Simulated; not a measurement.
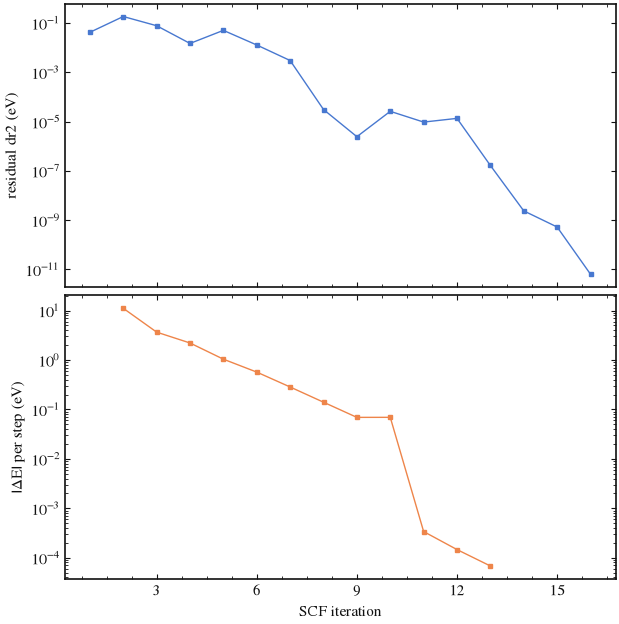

The plot shows the SCF iterations of a calculation: density residual dr2, step-to-step change of the Harris–Foulkes energy. Energy differences below 3 × 10⁻⁶ eV aren't drawn. dr2 is the charge part; the magnetisation has a residual of its own.

Program: an electronic-structure code.

```
crystal:
  lattice:
    - [0.0, 2.8405, 2.8405]
    - [2.8405, 0.0, 2.8405]
    - [2.8405, 2.8405, 0.0]
  atoms:
    - { symbol: Sn, position: [0.0, 0.0, 0.0] }
    - { symbol: As, position: [0.5, 0.5, 0.5] }
basis:
  ecutwfc: 420
kpoints:
  mp_grid: { grid: [4, 4, 4] }
hamiltonian:
  xc: pbe
scf:
  occupations: { method: gaussian, width: 0.1 }
output:
  forces: true
  stress: true
  eigenvalues: true
magnetization:
  spin_polarized: true
  initial_magnetization: 6.0
```

Command:
```bash
dft run input.yaml --threads 1 --pin off --max-ram 1331MiB --backend cpu --events-out ev --progress --plain --runs-dir out
```

**How did this run end?**

Converged, in 16 iterations. The residual falls unevenly and jumps up by a factor of two or more 3 times on the way down. The program keeps the magnetisation out of the quasi-Newton mixer until iteration 8 and then restarts the mixer with it.

The PBE single point behind this (2 atoms in its input) needed 4.2 s of wall time on one thread (processor not recorded). The program was a development build.
